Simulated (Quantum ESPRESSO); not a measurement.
# Zone-centre vibrations of AlAs

AlAs, cubic, space group F4̄3m (No. 216), with a = 5.690 Å. The modes were computed with vdW-DF-cx in Quantum ESPRESSO, at the computed lattice constants. Each line is drawn with a width of 8 cm⁻¹, chosen for the plot; the lines are those of transverse modes, and the longitudinal ones of polar modes lie higher.

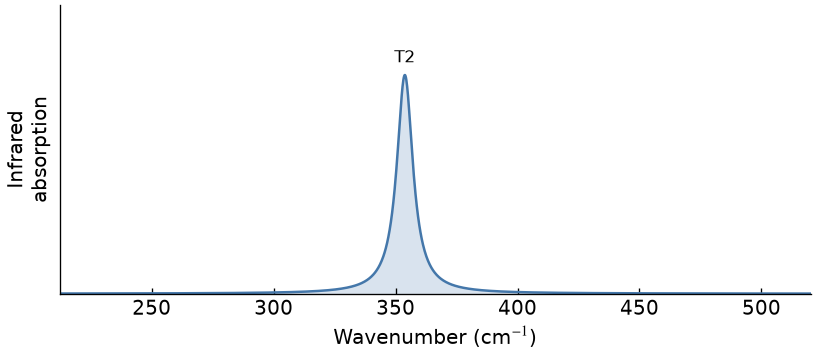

With two atoms in the primitive cell there are 3 optical modes. The two transverse ones lie at 353.8 cm⁻¹; the longitudinal one is lifted by its electric field.

Measured cost of this study's runs, whether or not they are used above (vdW-DF-cx, AlAs, 2 atoms, k-mesh 12×12×12, cutoff 40 Ry), on shared hosts:

| program | run | hardware | wall time |
| --- | --- | --- | --- |
| Quantum ESPRESSO's pw.x | SCF | 4 MPI ranks of Arm Neoverse N1 | 40 s |
| Quantum ESPRESSO's ph.x | phonons by linear response | 4 MPI ranks of Arm Neoverse N1 | 2.7 min |
| Quantum ESPRESSO's dynmat.x | zone-centre modes, IR and Raman | 1 thread of Arm Neoverse N1 | 0.47 s |

Each time is that of one step. Some steps read the files of earlier runs, which need not all be listed here.

[This study's Quantum ESPRESSO runs used version 7.5.]
